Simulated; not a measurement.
# SiH4O (singlet): B2PLYP, RKS PBE0, RPA-PBE over a scan of the distance O1–H3 along a hydrogen transfer, cc-pVTZ, part 2 of 2

Gaussian basis; cc-pVTZ, all electrons in the functionals, frozen cores in the correlation of double hybrids and RPA. The steps go on from the part before.

### Step 13. RPA-PBE, 1.054 Å

in.yaml

```yaml
crystal:
  periodic: [false, false, false]
  atoms:
    - {symbol: O, position_ang: [-1.956189, 0.017219, 0.000000]}
    - {symbol: H, position_ang: [-2.205499, 0.943795, 0.000000]}
    - {symbol: H, position_ang: [-0.902189, 0.017219, 0.000000]}
    - {symbol: Si, position_ang: [1.102811, 0.017219, 0.000000]}
    - {symbol: H, position_ang: [1.714991, -0.857065, 1.090012]}
    - {symbol: H, position_ang: [1.714991, -0.857065, -1.090012]}
basis:
  gaussian: {orbitals: cc-pVTZ}
magnetization: {spin_polarized: true, initial_magnetization: 0}
hamiltonian: {xc: {name: PBE}}
correlation: {method: rpa, electrons: outside_noble_gas}
```

Launch:

```bash
dft run in.yaml --threads 2 --pin off --events-out ev --progress --plain --max-ram 24576MiB --backend cuda --devices 0, --max-vram 18GiB
```

Output, cut to the lines that bear on the results:

```text
Functional definition: PBE
  name "PBE"
  cite "Perdew, Burke & Ernzerhof, Phys. Rev. Lett. 77, 3865 (1996) doi:10.1103/PhysRevLett.77.3865"
  parent pbe
[...]
699 factors; integrals over basis functions are off by at most 1.3e-3 eV
[...]
mean field -9981.94180154 eV, -366.8295952035 hartree, gradient 7.7e-6 eV, S^2 0.000000; 2 other end points of the search recorded, 0 dependent functions left out
6 core orbitals not correlated: weight in the atoms' cores, before any rotation towards them, 1.000 or more for the frozen orbitals, at most 0.000 for the correlated occupied ones
reference -9960.29282437 eV, -366.0340099668 hartree; 7, 7 occupied and 107, 107 virtual orbitals, 699 factors
Total energy: -9978.34658184 eV, -366.6974733165 hartree
```

It took 11 s on 1 × H100 (card shared with other runs) with 2 threads of AMD EPYC 7R13, shared host; peak host memory 0.85 GiB.

From the report: ⟨S²⟩ of the determinant 0.000 (pure singlet: 0.00).

From 0.960 Å: +17.1 kJ/mol.

### Step 14. RPA-PBE, 1.242 Å

in.yaml

```yaml
crystal:
  periodic: [false, false, false]
  atoms:
    - {symbol: O, position_ang: [-1.960127, 0.017219, 0.000000]}
    - {symbol: H, position_ang: [-2.209437, 0.943795, 0.000000]}
    - {symbol: H, position_ang: [-0.718127, 0.017219, 0.000000]}
    - {symbol: Si, position_ang: [1.098873, 0.017219, 0.000000]}
    - {symbol: H, position_ang: [1.711053, -0.857065, 1.090012]}
    - {symbol: H, position_ang: [1.711053, -0.857065, -1.090012]}
basis:
  gaussian: {orbitals: cc-pVTZ}
magnetization: {spin_polarized: true, initial_magnetization: 0}
hamiltonian: {xc: {name: PBE}}
correlation: {method: rpa, electrons: outside_noble_gas}
```

The command is unchanged.

Output, cut to the lines that bear on the results:

```text
Functional definition: PBE
  name "PBE"
  cite "Perdew, Burke & Ernzerhof, Phys. Rev. Lett. 77, 3865 (1996) doi:10.1103/PhysRevLett.77.3865"
  parent pbe
[...]
698 factors; integrals over basis functions are off by at most 1.2e-3 eV
[...]
mean field -9981.32077680 eV, -366.8067729653 hartree, gradient 4.9e-6 eV, S^2 0.000000; 6 other end points of the search recorded, 0 dependent functions left out
6 core orbitals not correlated: weight in the atoms' cores, before any rotation towards them, 1.000 or more for the frozen orbitals, at most 0.000 for the correlated occupied ones
reference -9958.96858161 eV, -365.9853449427 hartree; 7, 7 occupied and 107, 107 virtual orbitals, 698 factors
Total energy: -9977.56497123 eV, -366.6687496561 hartree
```

Wall time 17 s (1 × H100 (card shared with other runs) with 2 threads of AMD EPYC 7R13, shared host); peak host memory 0.85 GiB.

From the report: ⟨S²⟩ of the determinant 0.000 (pure singlet: 0.00).

From 0.960 Å: +92.6 kJ/mol.

### Step 15. RPA-PBE, 1.431 Å

in.yaml

```yaml
crystal:
  periodic: [false, false, false]
  atoms:
    - {symbol: O, position_ang: [-1.964086, 0.017219, 0.000000]}
    - {symbol: H, position_ang: [-2.213396, 0.943795, 0.000000]}
    - {symbol: H, position_ang: [-0.533086, 0.017219, 0.000000]}
    - {symbol: Si, position_ang: [1.094914, 0.017219, 0.000000]}
    - {symbol: H, position_ang: [1.707094, -0.857065, 1.090012]}
    - {symbol: H, position_ang: [1.707094, -0.857065, -1.090012]}
basis:
  gaussian: {orbitals: cc-pVTZ}
magnetization: {spin_polarized: true, initial_magnetization: 0}
hamiltonian: {xc: {name: PBE}}
correlation: {method: rpa, electrons: outside_noble_gas}
```

The command is unchanged.

Output, cut to the lines that bear on the results:

```text
Functional definition: PBE
  name "PBE"
  cite "Perdew, Burke & Ernzerhof, Phys. Rev. Lett. 77, 3865 (1996) doi:10.1103/PhysRevLett.77.3865"
  parent pbe
[...]
698 factors; integrals over basis functions are off by at most 1.4e-3 eV
[...]
mean field -9980.70943482 eV, -366.7843065620 hartree, gradient 2.7e-6 eV, S^2 0.330975; 11 other end points of the search recorded, 0 dependent functions left out
6 core orbitals not correlated: weight in the atoms' cores, before any rotation towards them, 1.000 or more for the frozen orbitals, at most 0.000 for the correlated occupied ones
reference -9958.29955214 eV, -365.9607585632 hartree; 7, 7 occupied and 107, 107 virtual orbitals, 698 factors
Total energy: -9976.85666043 eV, -366.6427197146 hartree
```

Run time: 18 s. Hardware: 1 × H100 (card shared with other runs) with 2 threads of AMD EPYC 7R13, shared host; peak host memory 0.86 GiB.

From the report: ⟨S²⟩ of the determinant 0.331 (pure singlet: 0.00).

From 0.960 Å: +160.9 kJ/mol.

### Step 16. RPA-PBE, 1.619 Å

in.yaml

```yaml
crystal:
  periodic: [false, false, false]
  atoms:
    - {symbol: O, position_ang: [-1.968025, 0.017219, 0.000000]}
    - {symbol: H, position_ang: [-2.217334, 0.943795, 0.000000]}
    - {symbol: H, position_ang: [-0.349025, 0.017219, 0.000000]}
    - {symbol: Si, position_ang: [1.090975, 0.017219, 0.000000]}
    - {symbol: H, position_ang: [1.703156, -0.857065, 1.090012]}
    - {symbol: H, position_ang: [1.703156, -0.857065, -1.090012]}
basis:
  gaussian: {orbitals: cc-pVTZ}
magnetization: {spin_polarized: true, initial_magnetization: 0}
hamiltonian: {xc: {name: PBE}}
correlation: {method: rpa, electrons: outside_noble_gas}
```

Launched as before.

Output, cut to the lines that bear on the results:

```text
Functional definition: PBE
  name "PBE"
  cite "Perdew, Burke & Ernzerhof, Phys. Rev. Lett. 77, 3865 (1996) doi:10.1103/PhysRevLett.77.3865"
  parent pbe
[...]
694 factors; integrals over basis functions are off by at most 1.3e-3 eV
[...]
mean field -9980.22675001 eV, -366.7665682221 hartree, gradient 2.0e-6 eV, S^2 0.629721; 12 other end points of the search recorded, 0 dependent functions left out
6 core orbitals not correlated: weight in the atoms' cores, before any rotation towards them, 1.000 or more for the frozen orbitals, at most 0.000 for the correlated occupied ones
reference -9958.43965064 eV, -365.9659070883 hartree; 7, 7 occupied and 107, 107 virtual orbitals, 694 factors
Total energy: -9976.46546995 eV, -366.6283437296 hartree
```

Run time: 21 s. Hardware: 1 × H100 (card shared with other runs) with 2 threads of AMD EPYC 7R13, shared host; peak host memory 0.86 GiB.

From the report: ⟨S²⟩ of the determinant 0.630 (pure singlet: 0.00). The determinant is far from a pure spin state, so its energy mixes those of several spin states (harmless only where they are near-degenerate, as at dissociation).

From 0.960 Å: +198.6 kJ/mol.

### Step 17. The comparison

No level is safe as a reference over these points; UCCSD(T) serves as a yardstick only. It comes from earlier runs at the same points. Energies in kJ/mol, counted from 0.960 Å; blanks weren't run or aren't comparable.

| level | 0.960 Å | 1.054 Å | 1.242 Å | 1.431 Å | 1.619 Å |
| --- | --- | --- | --- | --- | --- |
| UCCSD(T) | 0.0 | 19.7 | 108.8 | 186.6 | 215.9 |
| B2PLYP | 0.0 | 18.1 | 102.6 | 172.0 | 202.8 |
| RKS PBE0 | 0.0 | 15.7 | 92.7 | 171.9 | 246.9 |
| RPA-PBE | 0.0 | 17.1 | 92.6 | 160.9 | 198.6 |

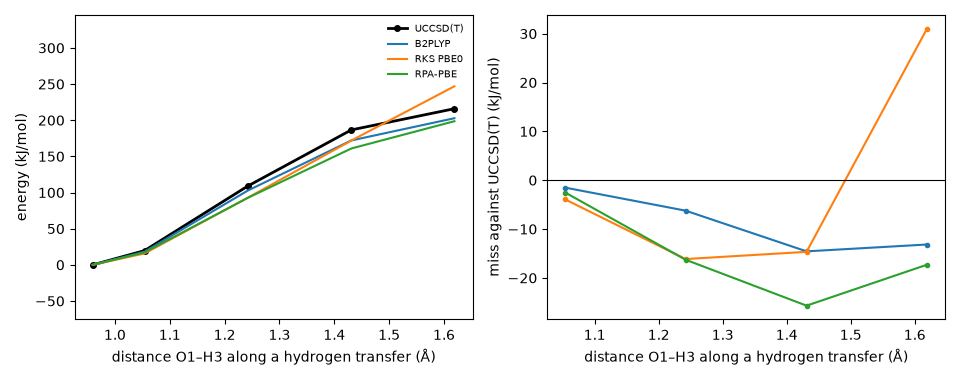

Left: the curves (the axis may cut off levels that run far away). Right: misses against UCCSD(T), in the same colours.

Largest miss and mean time a point (UCCSD(T) took 19 s a point; shared hosts):

| level | largest miss (kJ/mol) | where | time a point |
| --- | --- | --- | --- |
| B2PLYP | -14.6 | 1.431 Å | 12 s |
| RKS PBE0 | +31.0 | 1.619 Å | 11 s |
| RPA-PBE | -25.7 | 1.431 Å | 15 s |

### Step 18. Summary of results

What follows sums up all 2 parts.

| quantity | value |
| --- | --- |
| span of the UCCSD(T) curve | 215.9 kJ/mol |
| largest miss, B2PLYP | -14.6 kJ/mol (1.431 Å) |
| largest miss, RKS PBE0 | +31.0 kJ/mol (1.619 Å) |
| largest miss, RPA-PBE | -25.7 kJ/mol (1.431 Å) |

In words: Of the functionals, B2PLYP keep the smallest largest miss at the points compared (at most 14.6 kJ/mol) and RKS PBE0 strays most (31.0 kJ/mol, at 1.619 Å). B2PLYP, RPA-PBE clearly break the spin symmetry at some points (⟨S²⟩ up to 0.94 above the pure value), so energy there is bought with a mixed spin. Functionals and the yardstick converge differently with the basis, so part of each miss in cc-pVTZ is the basis. The yardstick itself may be off where one determinant is a poor start.
